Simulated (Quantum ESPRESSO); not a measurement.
# Vibrational modes of Na₃BrO

Na₃BrO in the cubic space group Pm3̄m, a = 4.445 Å. The arrows show how the atoms move in three of the vibrations at the zone centre; half a period later all arrows turn round. Modes computed with LDA in Quantum ESPRESSO (a plane-wave cutoff of 1320 eV and 6 × 6 × 6 k-points), at the computed lattice constants.

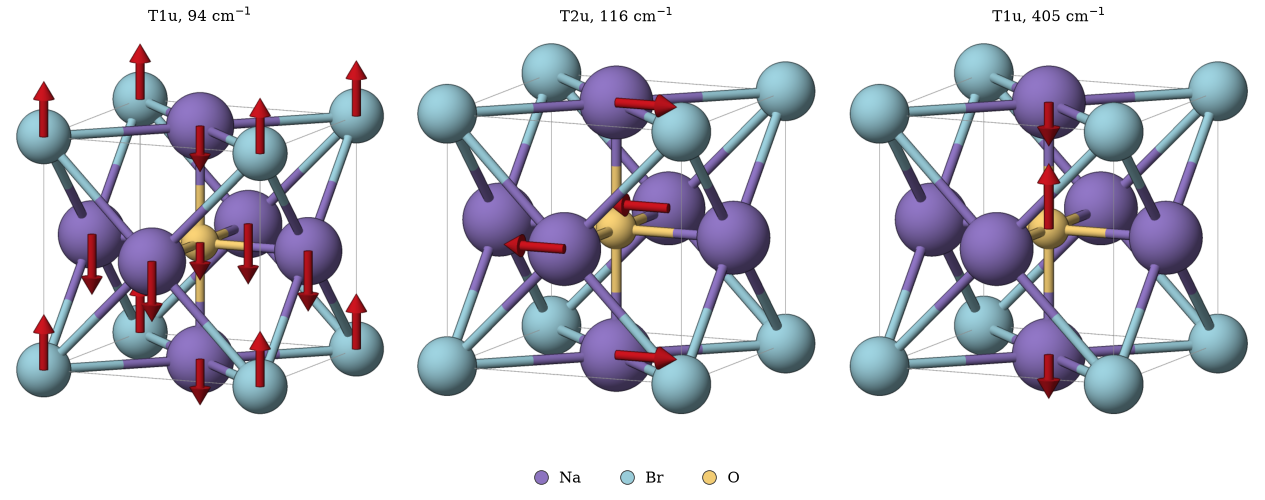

The T1u mode at 94 cm⁻¹ is threefold, so the motion can also point elsewhere; in it Br has 51 % of the kinetic energy. The T2u mode at 116 cm⁻¹ is threefold, so the motion can also point elsewhere; in it the Br atom and the O atom stay at rest and the Na atoms move. It absorbs no infrared light. The T1u mode at 405 cm⁻¹ is threefold, so the motion can also point elsewhere; in it the Br atom stays at rest and the Na atoms and the O atom move. For polar vibrations these are the transverse frequencies; the longitudinal partner, which the crystal's own electric field lifts, lies higher.

The run says nothing on whether this crystal structure is the stable one.

Measured cost of this study's runs, whether or not they are used above (LDA, Na3BrO, 5 atoms, k-mesh 6×6×6, cutoff 97 Ry), on shared hosts:

| program | run | hardware | wall time |
| --- | --- | --- | --- |
| Quantum ESPRESSO's pw.x | SCF | 4 MPI ranks of Arm Neoverse V1 | 28 s |
| Quantum ESPRESSO's ph.x | phonons by linear response | 4 MPI ranks of Arm Neoverse V1 | 18 min |
| Quantum ESPRESSO's dynmat.x | zone-centre modes, IR and Raman | 1 thread of Arm Neoverse V1 | 0.46 s |

Each time is that of one step. Some steps read the files of earlier runs, which need not all be listed here.

[This study's Quantum ESPRESSO runs used version 7.5.]
